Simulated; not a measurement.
**The substitutional impurity Sn_Mg in MgO (Fm-3m) at charge +1**

One charge state (+1) of a substitutional impurity in MgO (Fm-3m), run in a cell of 54 host atoms with 1 Mg taken out and 1 Sn put in.

Program: an electronic-structure code. Level of theory: plane-wave PAW DFT, r2SCAN; relaxation and single points of a defect supercell at fixed charge in a uniform background. Results are calculated unless marked as measured.

## Step 1: Set-up

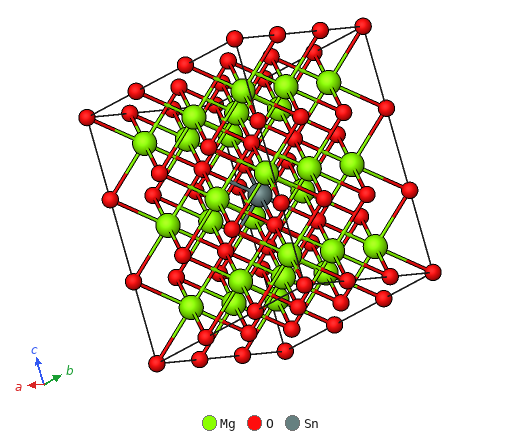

The starting structure, seen slightly off an axis (magnesium green, oxygen red, tin teal). Bonds to atoms that aren't drawn are left out. Some periodic images of atoms are drawn too.

The cell holds 54 atoms: 26 Mg, 27 O and 1 Sn. Cell: a = 8.925 Å, b = 8.925 Å, c = 8.925 Å, α = 60.0°, β = 60.0°, γ = 60.0°. It derives from MgO (space group Fm-3m). Nearest the centre at fractional (0.667, 0.667, 0.333): Sn51 at 0.00 Å, O28 at 2.10 Å, O44 at 2.10 Å, O32 at 2.10 Å, O34 at 2.10 Å, O46 at 2.10 Å, O50 at 2.10 Å, Mg9 at 2.98 Å. The cell carries charge +1.

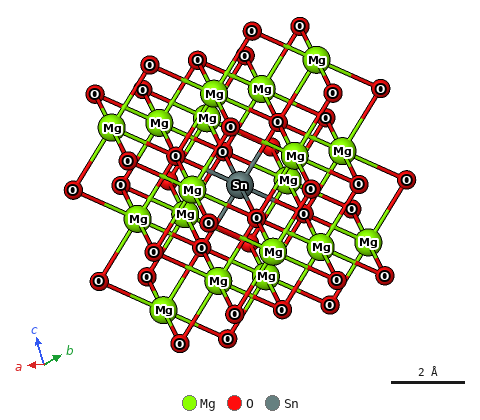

The atoms within 5 Å of the centre.

The host's dielectric constants go in as inputs: 3.24 for the electrons alone, 10.37 with the ions, from a response run on this crystal (DFPT, PBEsol) at that run's own cell.

The cell's shortest repeat is 8.9 Å.

Spin is on, and the cell's moment is fixed at 1 μB.

## Step 2: Relaxation, r2SCAN

Random displacements of about 0.05 Å break the site symmetry at the start, so that the relaxation can reach a distorted minimum if there is one. Forces are taken at one point at (¼, ¼, ¼). The cell holds 1 electron fewer than the neutral one, with a uniform background that keeps it neutral on the whole. The electron count is odd, so at least one spin is unpaired; this run locks the moment at 1 μB.

Contents of qp1_M1.relax/input.yaml:

```yaml
crystal:
  lattice:
    - [0.0, 6.31124291, 6.31124291]
    - [6.31124291, 0.0, 6.31124291]
    - [6.31124291, 6.31124291, 0.0]
  atoms:
    - { symbol: Mg, position: [0.0, 0.0, 0.0] }
    - { symbol: O, position: [0.16666667, 0.16666667, 0.16666667] }
    - { symbol: Mg, position: [0.0, 0.0, 0.33333333] }
    - { symbol: O, position: [0.16666667, 0.16666667, 0.5] }
    - { symbol: Mg, position: [0.0, 0.0, 0.66666667] }
    - { symbol: O, position: [0.16666667, 0.16666667, 0.83333333] }
    - { symbol: Mg, position: [0.0, 0.33333333, 0.0] }
    - { symbol: O, position: [0.16666667, 0.5, 0.16666667] }
    - { symbol: Mg, position: [0.0, 0.33333333, 0.33333333] }
    - { symbol: O, position: [0.16666667, 0.5, 0.5] }
    - { symbol: Mg, position: [0.0, 0.33333333, 0.66666667] }
    - { symbol: O, position: [0.16666667, 0.5, 0.83333333] }
    - { symbol: Mg, position: [0.0, 0.66666667, 0.0] }
    - { symbol: O, position: [0.16666667, 0.83333333, 0.16666667] }
    - { symbol: Mg, position: [0.0, 0.66666667, 0.33333333] }
    - { symbol: O, position: [0.16666667, 0.83333333, 0.5] }
    - { symbol: Mg, position: [0.0, 0.66666667, 0.66666667] }
    - { symbol: O, position: [0.16666667, 0.83333333, 0.83333333] }
    - { symbol: Mg, position: [0.33333333, 0.0, 0.0] }
    - { symbol: O, position: [0.5, 0.16666667, 0.16666667] }
    - { symbol: Mg, position: [0.33333333, 0.0, 0.33333333] }
    - { symbol: O, position: [0.5, 0.16666667, 0.5] }
    - { symbol: Mg, position: [0.33333333, 0.0, 0.66666667] }
    - { symbol: O, position: [0.5, 0.16666667, 0.83333333] }
    - { symbol: Mg, position: [0.33333333, 0.33333333, 0.0] }
    - { symbol: O, position: [0.5, 0.5, 0.16666667] }
    - { symbol: Mg, position: [0.33333333, 0.33333333, 0.33333333] }
    - { symbol: O, position: [0.5, 0.5, 0.5] }
    - { symbol: Mg, position: [0.33333333, 0.33333333, 0.66666667] }
    - { symbol: O, position: [0.5, 0.5, 0.83333333] }
    - { symbol: Mg, position: [0.33333333, 0.66666667, 0.0] }
    - { symbol: O, position: [0.5, 0.83333333, 0.16666667] }
    - { symbol: Mg, position: [0.33333333, 0.66666667, 0.33333333] }
    - { symbol: O, position: [0.5, 0.83333333, 0.5] }
    - { symbol: Mg, position: [0.33333333, 0.66666667, 0.66666667] }
    - { symbol: O, position: [0.5, 0.83333333, 0.83333333] }
    - { symbol: Mg, position: [0.66666667, 0.0, 0.0] }
    - { symbol: O, position: [0.83333333, 0.16666667, 0.16666667] }
    - { symbol: Mg, position: [0.66666667, 0.0, 0.33333333] }
    - { symbol: O, position: [0.83333333, 0.16666667, 0.5] }
    - { symbol: Mg, position: [0.66666667, 0.0, 0.66666667] }
    - { symbol: O, position: [0.83333333, 0.16666667, 0.83333333] }
    - { symbol: Mg, position: [0.66666667, 0.33333333, 0.0] }
    - { symbol: O, position: [0.83333333, 0.5, 0.16666667] }
    - { symbol: Mg, position: [0.66666667, 0.33333333, 0.33333333] }
    - { symbol: O, position: [0.83333333, 0.5, 0.5] }
    - { symbol: Mg, position: [0.66666667, 0.33333333, 0.66666667] }
    - { symbol: O, position: [0.83333333, 0.5, 0.83333333] }
    - { symbol: Mg, position: [0.66666667, 0.66666667, 0.0] }
    - { symbol: O, position: [0.83333333, 0.83333333, 0.16666667] }
    - { symbol: Sn, position: [0.66666667, 0.66666667, 0.33333333] }
    - { symbol: O, position: [0.83333333, 0.83333333, 0.5] }
    - { symbol: Mg, position: [0.66666667, 0.66666667, 0.66666667] }
    - { symbol: O, position: [0.83333333, 0.83333333, 0.83333333] }
  host:
    repeats: [3, 3, 3]
    atoms:
      - { symbol: Mg, position: [0.0, 0.0, 0.0] }
      - { symbol: O, position: [0.5, 0.5, 0.5] }
total_charge: 1
basis:
  ecutwfc: 500
  xc_grid: 2
hamiltonian:
  xc: r2scan
  pseudopotentials: { kind: paw, paw: { folder: soft_1 } }
kpoints:
  mp_grid: { grid: [1, 1, 1], shift: [0.25, 0.25, 0.25] }
magnetization:
  spin_polarized: true
  initial_magnetization: 1
  spin_locking: { lock_magnetization: hard }
scf:
  occupations: { method: fixed }
  max_iter: 100
output:
  forces: true
  charged_corrections:
    epsilon: 3.24
    static_epsilon: 10.37
    defect_position: [0.666667, 0.666667, 0.333333]
relax:
  f_tol: 0.02
  max_steps: 80
  random_displacement: { amplitude: 0.05, seed: 3789 }
checkpoint:
  write: "../qp1_M1.relax.run"
  compress: false
  write_wavefunctions: true
  write_every: 100000
```

The run is started by

```console
> dft run input.yaml --threads 4 --pin off --max-ram 7536MiB --backend cpu --events-out ev --progress --plain --runs-dir out
```

Numbers of over 12 decimals in the logs are rounded to 6 here.

The program printed:

```text
[... repeated set-up lines and file paths are left out, and long positions are rounded to six places ...]
Warning: This run holds its total moment fixed (magnetization.spin_locking.lock_magnetization: hard) and mixes its density by anderson or broyden (scf.mixing.algorithm, typed or taken by auto). [...]
Engine: dft, aarch64-unknown-linux-gnu
Pseudopotentials: kind: paw
Pseudopotential: Mg, paw, valence charge 10, recommended cutoff 500 eV (meta_gga), soft_1/Mg.paw
Pseudopotential: O, paw, valence charge 6, recommended cutoff 500 eV (meta_gga), soft_1/O.paw
Pseudopotential: Sn, paw, valence charge 14, recommended cutoff 500 eV (meta_gga), soft_1/Sn.paw
Functional definition: r2SCAN
  parameter k0 = 0.174
  parameter k1 = 0.065
  parameter a1 = 4.9479
  exchange = r2scan_x(k0 = k0, k1 = k1, a1 = a1)
  correlation = r2scan_c
Crystal: 54 atoms, lattice volume = 502.776 Å³
Basis set: ecut = 500 eV, 12675 PW (Γ), exchange–correlation on 144×144×144 points (8 copies of the dense FFT grid, shifted against one another)
Bands: 272, of which v1, the nominal top of the filled ones, is band 218 counted from 1 (217 counted from 0)
Symmetry: 1 space group operations
k-points: 1
Non-local potential: Mg, projectors of the file, l = 0: 3, l = 1: 2, l = 2: 1
Non-local potential: O, projectors of the file, l = 0: 2, l = 1: 2, l = 2: 1
Non-local potential: Sn, projectors of the file, l = 0: 2, l = 1: 2, l = 2: 2, l = 3: 1
PAW form: soft (Blöchl's): semilocal exchange-correlation on the pseudo side does not see the compensation charge
PAW frozen core: Mg, regenerated for the run's functional (the file was generated under x = pbe(κ = 0.804, μ = 0.219515), c = pbe(β = 0.066725))
PAW frozen core: O, regenerated for the run's functional (the file was generated under x = pbe(κ = 0.804, μ = 0.219515), c = pbe(β = 0.066725))
PAW frozen core: Sn, regenerated for the run's functional (the file was generated under x = pbe(κ = 0.804, μ = 0.219515), c = pbe(β = 0.066725))
PAW one-centre angular grid: Mg, 302 points (default); XC on 224 Gauss nodes
PAW one-centre angular grid: O, 302 points (default); XC on 160 Gauss nodes
PAW one-centre angular grid: Sn, 590 points (default); XC on 160 Gauss nodes
Initial density: superposition of atomic densities (chi_scale 0.1, normalization cell, long waves kept (reshape's long-wave potential 0.08 eV rms))
Starting moments: Σ|m| = 1 μB on 54 of 54 sites
Initial wavefunctions: pseudopotential atomic-orbital guess
Functional: x = r2scan, c = r2scan; τ floored in thin density (d = 2e-4 eV/Å³)
SCF iter   1: F=—  HF=-71559.660925 eV  |F-HF|=—  |Δ(HF+E_count)|=         —  Δρ=4.44e-2 (↑4.02e-2 ↓4.44e-2)  dr2=2.30e1  dr2_τ=5.03e-1  dr2_m=3.55e-2  M=1.000 μB ∫|m|=1.004 μB  β_m=1.20  ethr=3.10e-3  ⟨swp⟩=5.0  Hψ=1570  notcnv=0  defer=100
preconditioner: auto → Resta (q_TF=auto, 2.663 Å⁻¹)  ε∞=3.0  [insulator: Δε(μ)=1.800 eV  Ē_g=17.675 eV  n_scr=168 (ndim 8)  ℏωp=25.0 eV  f_vac=0.000  ε∞_Penn≈3.0]
spin=Collinear: Resta preconditioning applied to the charge; magnetization (m = ρ↑ − ρ↓) channel mixes plain (no charge-response kernel on spin).
SCF iter   2: F=—  HF=-71564.161101 eV  |F-HF|=—  |Δ(HF+E_count)|=    4.50e0  Δρ=2.97e-2 (↑2.97e-2 ↓2.92e-2)  dr2=1.11e1  dr2_τ=8.53e-2  dr2_m=7.40e-3  M=1.000 μB ∫|m|=1.064 μB  β_m=1.20  ethr=3.10e-3  ⟨swp⟩=3.0  Hψ=1024  notcnv=0  defer=102  κ⁻¹=1.0e0(r=1)
SCF iter   3: F=—  HF=-71567.731992 eV  |F-HF|=—  |Δ(HF+E_count)|=    3.57e0  Δρ=1.05e-2 (↑9.62e-3 ↓1.05e-2)  dr2=1.29e0  dr2_τ=2.35e-2  dr2_m=5.16e-3  M=1.000 μB ∫|m|=1.126 μB  β_m=1.20  ethr=2.55e-3  ⟨swp⟩=3.0  Hψ=853  notcnv=0  defer=103  κ⁻¹=7.8e-2(r=2)
SCF iter   4: F=—  HF=-71568.799473 eV  |F-HF|=—  |Δ(HF+E_count)|=    1.07e0  Δρ=4.70e-3 (↑4.57e-3 ↓4.70e-3)  dr2=2.15e-1  dr2_τ=4.56e-3  dr2_m=1.14e-3  M=1.000 μB ∫|m|=1.110 μB  β_m=1.20  ethr=2.97e-4  ⟨swp⟩=3.0  Hψ=970  notcnv=0  defer=104  κ⁻¹=1.0e-2(r=3)
SCF iter   5: F=—  HF=-71568.938649 eV  |F-HF|=—  |Δ(HF+E_count)|=   1.39e-1  Δρ=2.04e-3 (↑2.04e-3 ↓1.72e-3)  dr2=3.58e-2  dr2_τ=5.62e-4  dr2_m=8.75e-4  M=1.000 μB ∫|m|=1.097 μB  β_m=1.20  ethr=4.94e-5  ⟨swp⟩=2.5  Hψ=884  notcnv=0  defer=105  κ⁻¹=2.5e-3(r=4)
SCF iter   6: F=—  HF=-71568.958114 eV  |F-HF|=—  |Δ(HF+E_count)|=   1.95e-2  Δρ=7.51e-4 (↑5.97e-4 ↓7.51e-4)  dr2=4.53e-3  dr2_τ=8.67e-5  dr2_m=1.27e-4  M=1.000 μB ∫|m|=1.100 μB  β_m=1.20  ethr=8.22e-6  ⟨swp⟩=2.0  Hψ=883  notcnv=0  defer=105  κ⁻¹=6.8e-4(r=5)
SCF iter   7: F=—  HF=-71568.964030 eV  |F-HF|=—  |Δ(HF+E_count)|=   5.92e-3  Δρ=3.19e-4 (↑3.19e-4 ↓3.19e-4)  dr2=6.75e-4  dr2_τ=2.60e-5  dr2_m=4.85e-6  M=1.000 μB ∫|m|=1.102 μB  β_m=1.20  ethr=1.04e-6  ⟨swp⟩=2.0  Hψ=773  notcnv=0  defer=105  κ⁻¹=5.0e-5(r=6)
SCF iter   8: F=—  HF=-71568.965770 eV  |F-HF|=—  |Δ(HF+E_count)|=   1.74e-3  Δρ=1.48e-4 (↑1.47e-4 ↓1.48e-4)  dr2=1.68e-4  dr2_τ=6.58e-6  dr2_m=7.82e-7  M=1.000 μB ∫|m|=1.101 μB  β_m=1.20  ethr=1.55e-7  ⟨swp⟩=2.0  Hψ=874  notcnv=0  defer=105  κ⁻¹=7.3e-6(r=7)
SCF iter   9: F=—  HF=-71568.966216 eV  |F-HF|=—  |Δ(HF+E_count)|=   4.46e-4  Δρ=4.16e-5 (↑4.16e-5 ↓3.49e-5)  dr2=1.43e-5  dr2_τ=3.56e-7  dr2_m=4.51e-7  M=1.000 μB ∫|m|=1.100 μB  β_m=1.20  ethr=3.85e-8  ⟨swp⟩=2.0  Hψ=877  notcnv=0  defer=105  κ⁻¹=1.4e-6(r=8)
SCF iter  10: F=-71568.966238 eV  HF=-71568.966234 eV  |F-HF|=3.61e-6  |Δ(HF+E_count)|=   1.81e-5  Δρ=2.16e-5 (↑2.10e-5 ↓2.16e-5)  dr2=4.11e-6  dr2_τ=9.26e-8  dr2_m=1.14e-8  M=1.000 μB ∫|m|=1.101 μB  ethr=2.30e-9  ⟨swp⟩=3.0  Hψ=1422  notcnv=0
SCF 1 converged in 10 iterations: F = -71568.966238 eV  dr2 = 4.11e-6
  greatest PAW one-centre occupation: 1.000 electrons in one spin orbital (limit 2), on the Mg atom at site 30 (counted from 0), in its partial waves of l = 0
relax step   1: F+E_penalty+E_count = -71568.96623804 eV  Δ(F+E_penalty+E_count) = +0.000e0 eV  max|allowed force component| = 1.867e0 eV/Å  Δτ_max = 0.0000 Å  (10 SCF iters, dr2 threshold 1.00e-5 eV, accepted)
[... the SCF cycles and remarks between the steps are left out from here to the last step ...]
relax step   2: F+E_penalty+E_count = -71570.32300555 eV  Δ(F+E_penalty+E_count) = -1.357e0 eV  max|allowed force component| = 6.540e-1 eV/Å  Δτ_max = 0.0824 Å  (7 SCF iters, dr2 threshold 1.00e-4 eV, accepted)
relax step   3: F+E_penalty+E_count = -71570.64558997 eV  Δ(F+E_penalty+E_count) = -3.226e-1 eV  max|allowed force component| = 2.296e-2 eV/Å  Δτ_max = 0.0583 Å  (8 SCF iters, dr2 threshold 2.67e-5 eV, accepted)
relax step   4: F+E_penalty+E_count = -71570.64559066 eV  Δ(F+E_penalty+E_count) = -6.928e-7 eV  max|allowed force component| = 2.235e-2 eV/Å  Δτ_max = 0.0000 Å  (5 SCF iters, accepted)
[...]
SCF iter   2: F=—  HF=-71570.645285 eV  |F-HF|=—  |Δ(HF+E_count)|=   1.03e-4  Δρ=1.40e-4 (↑1.40e-4 ↓1.38e-4)  dr2=1.78e-4  dr2_τ=4.61e-6  dr2_m=5.07e-8  M=1.000 μB ∫|m|=1.127 μB  β_m=1.20  ethr=7.60e-8  ⟨swp⟩=2.0  Hψ=807  notcnv=0  defer=105  κ⁻¹=1.0e0(r=1)
SCF iter   3: F=—  HF=-71570.645338 eV  |F-HF|=—  |Δ(HF+E_count)|=   5.33e-5  Δρ=7.26e-5 (↑7.05e-5 ↓7.26e-5)  dr2=4.96e-5  dr2_τ=1.29e-6  dr2_m=6.06e-8  M=1.000 μB ∫|m|=1.127 μB  β_m=1.20  ethr=4.08e-8  ⟨swp⟩=2.0  Hψ=455  notcnv=0  defer=100  κ⁻¹=3.8e-2(r=2)
SCF iter   4: F=—  HF=-71570.645935 eV  |F-HF|=—  |Δ(HF+E_count)|=   5.97e-4  Δρ=1.45e-5 (↑1.30e-5 ↓1.45e-5)  dr2=1.67e-6  dr2_τ=2.97e-8  dr2_m=1.94e-8  M=1.000 μB ∫|m|=1.127 μB  β_m=1.20  ethr=1.14e-8  ⟨swp⟩=2.0  Hψ=875  notcnv=0  defer=100  κ⁻¹=6.4e-4(r=3)
SCF iter   5: F=—  HF=-71570.645936 eV  |F-HF|=—  |Δ(HF+E_count)|=   9.53e-7  Δρ=9.40e-6 (↑9.40e-6 ↓8.07e-6)  dr2=6.05e-7  dr2_τ=1.35e-8  dr2_m=6.35e-9  M=1.000 μB ∫|m|=1.127 μB  β_m=1.20  ethr=3.84e-10  ⟨swp⟩=2.0  Hψ=611  notcnv=0  defer=100  κ⁻¹=3.5e-4(r=4)
SCF iter   6: F=—  HF=-71570.645936 eV  |F-HF|=—  |Δ(HF+E_count)|=   4.07e-7  Δρ=4.73e-6 (↑4.08e-6 ↓4.73e-6)  dr2=1.67e-7  dr2_τ=3.70e-9  dr2_m=1.12e-9  M=1.000 μB ∫|m|=1.127 μB  β_m=1.20  ethr=1.39e-10  ⟨swp⟩=2.0  Hψ=616  notcnv=0  defer=100  κ⁻¹=4.6e-5(r=5)
SCF iter   7: F=—  HF=-71570.645936 eV  |F-HF|=—  |Δ(HF+E_count)|=   9.17e-8  Δρ=1.28e-6 (↑1.28e-6 ↓1.03e-6)  dr2=1.43e-8  dr2_τ=4.78e-10  dr2_m=5.69e-10  M=1.000 μB ∫|m|=1.127 μB  β_m=1.20  ethr=2.30e-11  ⟨swp⟩=3.0  Hψ=1415  notcnv=0  κ⁻¹=1.4e-5(r=6)
SCF iter   8: F=-71570.645936 eV  HF=-71570.645936 eV  |F-HF|=5.94e-9  |Δ(HF+E_count)|=   1.28e-8  Δρ=5.84e-7 (↑5.84e-7 ↓5.44e-7)  dr2=2.24e-9  dr2_τ=4.47e-11  dr2_m=7.67e-12  M=1.000 μB ∫|m|=1.127 μB  ethr=3.28e-12  ⟨swp⟩=3.0  Hψ=1016  notcnv=0
SCF 6 converged in 8 iterations: F = -71570.645936 eV  dr2 = 2.24e-9
relax step   6: F+E_penalty+E_count = -71570.64593624 eV  Δ(F+E_penalty+E_count) = -3.456e-4 eV  max|allowed force component| = 8.752e-3 eV/Å  Δτ_max = 0.0032 Å  (8 SCF iters, accepted)
NSCF: frozen V_eff on 1 k-points
the band table was solved once a step of the walk had ended and its energy, with any forces and stress, was formed, with the checks that follow a solve (2281 applications of the Hamiltonian). They found nothing against the state; [...]
iter 1 solved again at ethr=1.00e-12 eV; its pass at ethr=3.10e-3 eV (dr2=2.25e-9 eV) is discarded
SCF iter   1: F=—  HF=-71570.645936 eV  |F-HF|=—  |Δ(HF+E_count)|=         —  Δρ=5.84e-7 (↑5.84e-7 ↓5.45e-7)  dr2=2.23e-9  dr2_τ=4.50e-11  dr2_m=7.54e-12  M=1.000 μB ∫|m|=1.127 μB  β_m=1.20  ethr=1.00e-12  ⟨swp⟩=2.0  Hψ=1806  notcnv=0
SCF iter   2: F=-71570.645936 eV  HF=-71570.645936 eV  |F-HF|=3.23e-9  |Δ(HF+E_count)|=   3.01e-9  Δρ=4.23e-7 (↑4.15e-7 ↓4.23e-7)  dr2=1.28e-9  dr2_τ=2.35e-11  dr2_m=3.11e-13  M=1.000 μB ∫|m|=1.127 μB  ethr=1.00e-12  ⟨swp⟩=2.0  Hψ=954  notcnv=0
SCF 7 converged in 2 iterations: F = -71570.645936 eV  dr2 = 1.28e-9
NSCF: frozen V_eff on 1 k-points
the band table was solved once a step of the walk had ended and its energy, with any forces and stress, was formed, with the checks that follow a solve (1586 applications of the Hamiltonian). They found nothing against the state; [...]
SCF converged after 2 iterations
Stability not checked: this state was not tested for a lower state beside it, because the mixer in use, unlike msr1, does not test its closes by its own steps (another_mixer; see scf.mixing.algorithm and scf.lower_state_search)
Magnetization: 1.0000 μB (218.0000 up, 217.0000 down)
Absolute magnetization: 1.1099 μB (∫|ρ↑−ρ↓|, with the PAW one-centre terms)
Spin contamination: 0.0017 ħ² per cell (⟨S²⟩ above its minimum at these occupations)
Per-site moments (μB) at R_I (Å): [(0.00353887, 0.849783), (0.00093893, 0.853204), (0.000196475, 0.867227), [... 51 left out ...]
Free energy (F): -71570.645936 eV
Harris-Foulkes:  -71570.645936 eV  (|F-HF|=3.23e-9)
Internal energy: -71570.645936 eV  (E = F + TS)
E sigma→0 (E₀):  -71570.645936 eV
Fermi energy:    11.885007 (↑ 11.885007, ↓ 8.036182) eV
--- Per-component energies (eV) ---
  E_band       = -8055.126220
  E_kinetic    = 6699.186296
  E_local      = -44790.211905  (includes V_loc(G=0)·N_el)
  E_nonlocal   = 6610.388598
  E_hartree    = 15059.027072
  E_xc         = -2748.470351
  E_vxc        = -3877.506199  (∫ρ·V_xc dr)
  E_paw        = -16761.036201  (= ΣΔE_a)
  E_vpaw       = -3062.203598  (= ΣTr[D̂ρ^β])
  E_aug_tail   = 0.007616  (compensation charges beyond the density's cutoff)
  E_vtau       = 247.158931  (kinetic-family band-sum trace: ∫τ·v_τ [+ j·A + Jᵃ·Aᵃ] dr)
  E_ewald      = -35638.728564
  E_core_change = -0.808499  (= ΣΔE_core)
  E_smearing   = -0.000000  (= −TS)
  E_closure    = -0.000000  (closes the sum)
  E_deformation_potential = 18.734977  (in the stress; not in F)
  Σ components = -71570.645936   (vs F -71570.645936, Δ=0.00e0)
--- Forces (eV/Å), atoms counted from 1 ---
  atom   1  Mg     0.00451451     0.00104135    -0.00733746
  atom   2  O     -0.00070237     0.00023766     0.00286610
  [... 25 atoms left out ...]
  atom  28  O      0.00038912     0.00080992    -0.00304236
  [... 3 atoms left out ...]
  atom  32  O     -0.00094546    -0.00490337     0.00012545
  [... 1 atom left out ...]
  atom  34  O      0.00669542    -0.00065090     0.00103754
  atom  35  Mg    -0.00601973    -0.00006745     0.00177222
  [... 8 atoms left out ...]
  atom  44  O     -0.00333395     0.00078019    -0.00011980
  [... 1 atom left out ...]
  atom  46  O     -0.00081904     0.00383066     0.00041777
  atom  47  Mg    -0.00061542    -0.00415973     0.00376640
  [... 2 atoms left out ...]
  atom  50  O     -0.00160684    -0.00004411     0.00489529
  atom  51  Sn    -0.00245812     0.00136636     0.00023918
  [... 1 atom left out ...]
  atom  53  Mg    -0.00546340    -0.00072390     0.00202104
  [... 1 atom left out ...]
  max |Σ_I F_I| component: 1.43e-2 eV/Å
--- Charged-cell corrections in eV (Makov–Payne, q = +1.000 e, ε = 10.370) ---
  F (periodic)     = -71570.645936  (uncorrected; the corrections below are reported, never added to it)
  E_corr1          = +0.252188  (monopole, q²α_M/2εL)
  F Makov-Payne    = -71570.393748  (F + E_corr1; no measured alignment; for a localised charge, not one spread in a band: unchecked)
  no potential alignment in this run, which stands beside a crystal: run the host's input off dft write-host-input, and read the two finished runs by dft place-levels (neither reads a slab, a wire or a sheet, whose cell leaves a vacuum)
--- Band table (eV) ---
  k-point 0 ↑: bands = ["-66.8272", "-66.8254", "-66.8252", "-66.8246", [... 264 left out ...] "21.5471", "21.6909", "21.7081", "21.7656"]
  k-point 0 ↓: bands = ["-66.8271", "-66.8252", "-66.8251", "-66.8245", [... 264 left out ...] "21.5712", "21.7335", "21.7347", "21.7983"]
--- Relaxed structure (6 steps of the walk, 5 accepted, 0 SCFs on fresh bases) ---
  F+E_penalty+E_count = -71570.64593624 eV   max|allowed force component| = 8.752e-3 eV/Å
  atoms:
    - { symbol: Mg, position: [0.003189, 0.001812, -0.002724] }
    - { symbol: O, position: [0.167625, 0.166303, 0.165701] }
    [... 25 atoms left out ...]
    - { symbol: O, position: [0.495276, 0.493978, 0.504947] }
    [... 3 atoms left out ...]
    - { symbol: O, position: [0.495289, 0.838449, 0.160504] }
    [... 1 atom left out ...]
    - { symbol: O, position: [0.495526, 0.838637, 0.505167] }
    - { symbol: Mg, position: [0.328158, 0.666333, 0.672309] }
    [... 8 atoms left out ...]
    - { symbol: O, position: [0.839737, 0.494007, 0.160493] }
    [... 1 atom left out ...]
    - { symbol: O, position: [0.839949, 0.494222, 0.505162] }
    - { symbol: Mg, position: [0.667643, 0.326851, 0.672277] }
    [... 2 atoms left out ...]
    - { symbol: O, position: [0.839935, 0.838651, 0.160753] }
    - { symbol: Sn, position: [0.667589, 0.666333, 0.332851] }
    [... 1 atom left out ...]
    - { symbol: Mg, position: [0.667658, 0.666398, 0.672287] }
    [... 1 atom left out ...]
```

Run time: 3 min. Hardware: 4 threads of Arm Neoverse V1, shared host; peak memory 2.5 GiB.

(Part 1 of 2 ends here.)

[Logs are printed without paths, hosts, clocks, repeated set-up lines and the standing remarks that a program may print on its own settings, such as how far it seeks lower states.]

[Hosts, paths, dates, database ids (printed as entryN), source tags and the programs' standing remarks are cut or masked in the printed files.]

[A defect's name tells the site on which it was built; relaxed atoms can leave that site.]

[For some hosts the program warned that the k-mesh of the response run may be too coarse for force constants and the static dielectric constant; such warnings are not shown here.]
